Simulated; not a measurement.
Single-point calculation, with input and output: GaN

The run: single-point calculation of GaN (2 atoms in the cell). Method and program: DFT LDA, scalar-relativistic, plane waves, PAW, PAW set soft_1, no spin polarisation.

The structure derives from a Materials Project entry. Figures and captions count atoms from 1; the log counts them from 0 in places.

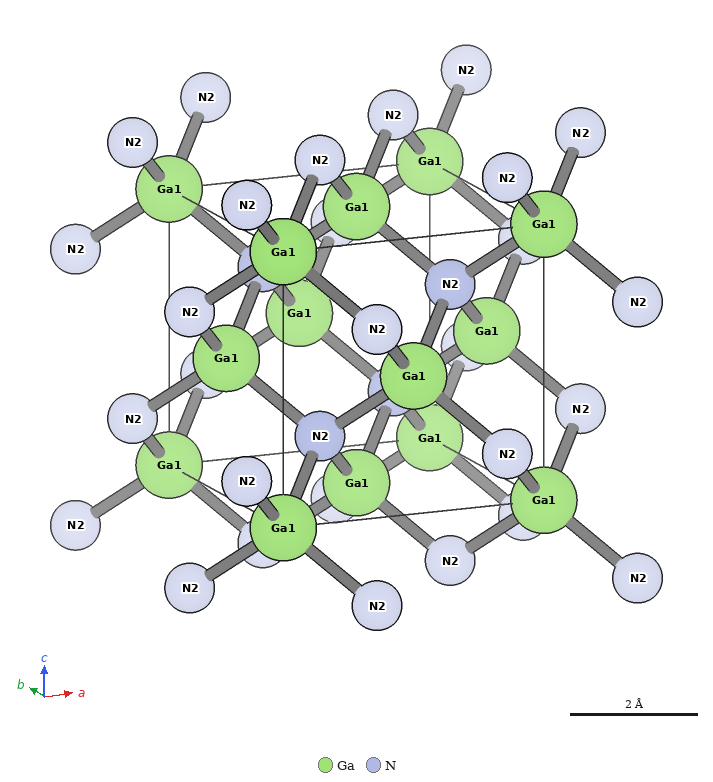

Figure 1. The structure as given in the input (ball-and-stick view of the cell 4 times as large as that of the calculation, set on its symmetry axes, seen slightly off an axis; neighbours outside the cell are drawn fainter; atoms are numbered from 1 in the order of the input). An atom can appear more than once, as a periodic image.

The input
```yaml
crystal:
  lattice:
    - [0.0, 2.2535006075, 2.2535006075]
    - [2.2535006075, 0.0, 2.2535006075]
    - [2.2535006075, 2.2535006075, 0.0]
  atoms:
    - { symbol: Ga, position: [0.0, 0.0, 0.0] }
    - { symbol: "N", position: [0.75, 0.75, 0.75] }
basis:
  ecutwfc: 520.0
kpoints:
  mp_grid: { grid: [8, 8, 8] }
hamiltonian:
  xc: lda
  pseudopotentials: { kind: paw, paw: { folder: soft_1 } }
scf:
  occupations: { method: gaussian, width: 0.1 }
output:
  forces: true
  stress: true
  eigenvalues: true
```

Run as:
```bash
dft run input.yaml --threads 2 --pin off --max-ram 4096MiB --backend cpu --events-out ev --progress --plain --runs-dir out
```

What the program printed
```
Warning: [file] the record states the generating functional pbe (its physics header spells it `PBE`), which answers neither for hamiltonian.xc's functional nor for the lda family's — results may be inconsistent (PPs are generated against a specific XC)
Warning: [file] the record states the generating functional pbe (its physics header spells it `PBE`), which answers neither for hamiltonian.xc's functional nor for the lda family's — results may be inconsistent (PPs are generated against a specific XC)
Engine: dft, aarch64-unknown-linux-gnu
Pseudopotentials: kind: paw
Pseudopotential: Ga, paw, valence charge 13, recommended cutoff 420 eV (normal), [file]
Pseudopotential: N, paw, valence charge 5, recommended cutoff 420 eV (normal), [file]
Functional definition: SPW92
  exchange = slater_x
  correlation = pw_c
Crystal: 2 atoms, lattice volume = 22.888 Å³
Basis set: ecut = 520 eV, 609 PW (Γ)
Bands: 13, of which v1, the nominal top of the filled ones, is band 9 counted from 1 (8 counted from 0)
Symmetry: 24 space group operations
Space group: F-43m (ITA 216), of the structure as read, at distance tolerance 2.8e-5 Å
k-points: 29 of 512 (time reversal used)
Non-local potential: Ga, projectors of the file, l = 0: 2, l = 1: 2, l = 2: 3, l = 3: 1
Non-local potential: N, projectors of the file, l = 0: 2, l = 1: 2, l = 2: 1
PAW form: soft (Blöchl's): semilocal exchange-correlation on the pseudo side does not see the compensation charge
PAW frozen core: Ga, regenerated for the run's functional, and the local potential with it (the file was generated under x = pbe(κ = 0.804, μ = 0.2195149727645171), c = pbe(β = 0.06672455060314922))
PAW frozen core: N, regenerated for the run's functional, and the local potential with it (the file was generated under x = pbe(κ = 0.804, μ = 0.2195149727645171), c = pbe(β = 0.06672455060314922))
PAW one-centre angular grid: Ga, 590 points (default); XC on 64 Gauss nodes
PAW one-centre angular grid: N, 110 points (default); XC on 64 Gauss nodes
Initial density: superposition of atomic densities (chi_scale 0.1, normalization cell, long waves kept (reshape's long-wave potential 0.00 eV rms))
Initial wavefunctions: pseudopotential atomic-orbital guess
Functional: x = slater, c = lda
SCF iter   1: F=—  HF=-4082.673478 eV  |F-HF|=—  |Δ(HF+E_count)|=         —  Δρ=1.02e-1  dr2=2.07e0  ethr=3.10e-3  ⟨swp⟩=4.1  Hψ=1888  notcnv=0
preconditioner: auto → none  [insulator: Δε(μ)=2.583 eV  Ē_g=19.055 eV  σ=0.100 eV  W_gap=1.00  n_scr=8 (ndim 8)  ℏωp=32.9 eV  f_vac=0.000  D(μ)=0.00/eV (n_scr^D=0)  ε∞_Penn≈4.0]
SCF iter   2: F=—  HF=-4082.154216 eV  |F-HF|=—  |Δ(HF+E_count)|=   5.19e-1  Δρ=3.90e-2  dr2=2.86e-1  ethr=3.10e-3  ⟨swp⟩=2.5  Hψ=861  notcnv=0
SCF iter   3: F=—  HF=-4082.082933 eV  |F-HF|=—  |Δ(HF+E_count)|=   7.13e-2  Δρ=1.11e-2  dr2=1.13e-2  ethr=1.59e-3  ⟨swp⟩=3.0  Hψ=728  notcnv=0
SCF iter   4: F=—  HF=-4082.075683 eV  |F-HF|=—  |Δ(HF+E_count)|=   7.25e-3  Δρ=1.78e-3  dr2=3.07e-4  ethr=6.27e-5  ⟨swp⟩=2.0  Hψ=799  notcnv=0
SCF iter   5: F=—  HF=-4082.075500 eV  |F-HF|=—  |Δ(HF+E_count)|=   1.83e-4  Δρ=2.90e-4  dr2=6.92e-6  ethr=1.70e-6  ⟨swp⟩=2.0  Hψ=634  notcnv=0
SCF iter   6: F=—  HF=-4082.075502 eV  |F-HF|=—  |Δ(HF+E_count)|=   1.85e-6  Δρ=1.72e-5  dr2=3.22e-8  ethr=5.56e-10  ⟨swp⟩=4.1  Hψ=2119  notcnv=0
SCF iter   7: F=-4082.075502 eV  HF=-4082.075502 eV  |F-HF|=1.91e-11  |Δ(HF+E_count)|=   4.90e-9  Δρ=9.20e-7  dr2=9.39e-11  ethr=1.79e-10  ⟨swp⟩=3.6  Hψ=1159  notcnv=0
SCF 1 converged in 7 iterations: F = -4082.075502 eV  dr2 = 9.39e-11
  greatest PAW one-centre occupation: 0.995 electrons in one spin orbital (limit 2), on the Ga atom at site 0 (counted from 0), in its partial waves of l = 2
```

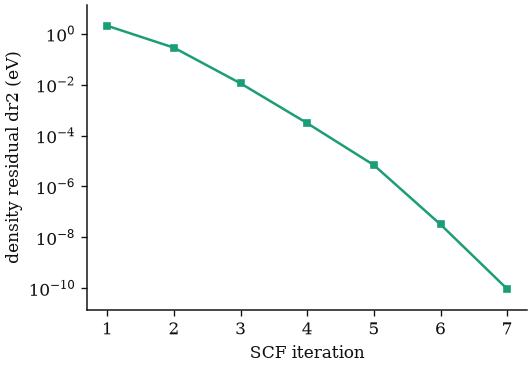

Figure 2. Convergence of the self-consistent field: density residual dr2 against the SCF iteration. The residual falls at every step.

```
SCF converged after 7 iterations
Free energy (F): -4082.075502 eV
Harris-Foulkes:  -4082.075502 eV  (|F-HF|=1.91e-11)
Internal energy: -4082.075502 eV  (E = F + TS)
E sigma→0 (E₀):  -4082.075502 eV
Fermi energy:    10.139802 eV
--- Per-component energies (eV) ---
  E_band       = -13.301310
  E_kinetic    = 240.168597
  E_local      = -1417.610892  (includes V_loc(G=0)·N_el)
  E_nonlocal   = -51.683539
  E_hartree    = 893.287540
  E_xc         = -121.277535
  E_vxc        = -130.708736  (∫ρ·V_xc dr)
  E_paw        = -2039.333208  (= ΣΔE_a)
  E_vpaw       = -440.041755  (= ΣTr[D̂ρ^β])
  E_aug_tail   = -0.000036  (compensation charges beyond the density's cutoff)
  E_ewald      = -1587.434954
  E_core_change = 1.808525  (= ΣΔE_core)
  E_smearing   = -0.000000  (= −TS)
  E_closure    = 0.000000  (closes the sum)
  Σ components = -4082.075502   (vs F -4082.075502, Δ=0.00e0)
--- Forces (eV/Å), atoms counted from 1 ---
  atom   1  Ga     0.00000000    -0.00000000     0.00000000
  atom   2  N      0.00000000    -0.00000000     0.00000000
  max |Σ_I F_I| component: 3.61e-16 eV/Å
--- Stress (GPa, compression-positive) ---
       -6.519686      -0.000000      -0.000000
        0.000000      -6.519686       0.000000
       -0.000000       0.000000      -6.519686
  P = ⅓ Tr σ = -6.5197 GPa (-65.197 kbar)
--- Band table (eV; the first three rows and the last of 29) ---
  k-point 0: bands = ["-6.5370", "-4.3153", "-4.3153", "-4.3153", "-4.0011", "-4.0011", "9.2682", "9.2682", "9.2682", "11.0051", "19.3930", "19.3930", "19.3930"]
  k-point 1: bands = ["-6.3688", "-4.2949", "-4.2949", "-4.2463", "-4.0027", "-4.0027", "7.7466", "9.1039", "9.1039", "12.1298", "18.6816", "19.6313", "19.6313"]
  k-point 2: bands = ["-6.0081", "-4.2551", "-4.2551", "-3.9963", "-3.9963", "-3.9156", "5.4012", "8.7409", "8.7409", "13.2794", "17.8810", "19.8596", "19.8596"]
  k-point 28: bands = ["-5.5498", "-4.1711", "-4.1446", "-3.9912", "-3.9906", "-1.8300", "3.4904", "5.5304", "5.5813", "15.3887", "17.4964", "19.4210", "20.1798"]
```

Results in brief

```json
{"quantity": "outcome", "value": "converged"}
{"quantity": "space group (tolerance 0.01 Å)", "value": "F-43m (216)"}
{"quantity": "electrons treated", "value": "18"}
{"quantity": "free energy", "value": "−4082.0755 eV"}
{"quantity": "Fermi energy", "value": "10.140 eV"}
{"quantity": "gap on the k-point mesh", "value": "1.74 eV"}
{"quantity": "pressure", "value": "−6.52 GPa"}
{"quantity": "largest force (length of the vector)", "value": "under 0.001 eV/Å"}
{"quantity": "hardware", "value": "2 threads of Arm Neoverse N1, 98 GiB of memory available, shared host"}
{"quantity": "wall time", "value": "1.5 s (CPU time 2.5 s)"}
{"quantity": "peak memory", "value": "0.27 GiB"}
```

Remarks

Warnings of the run: the PAW datasets were made with another functional. The cell is under a tension of 6.5 GPa at this level, so it is not at its equilibrium volume.
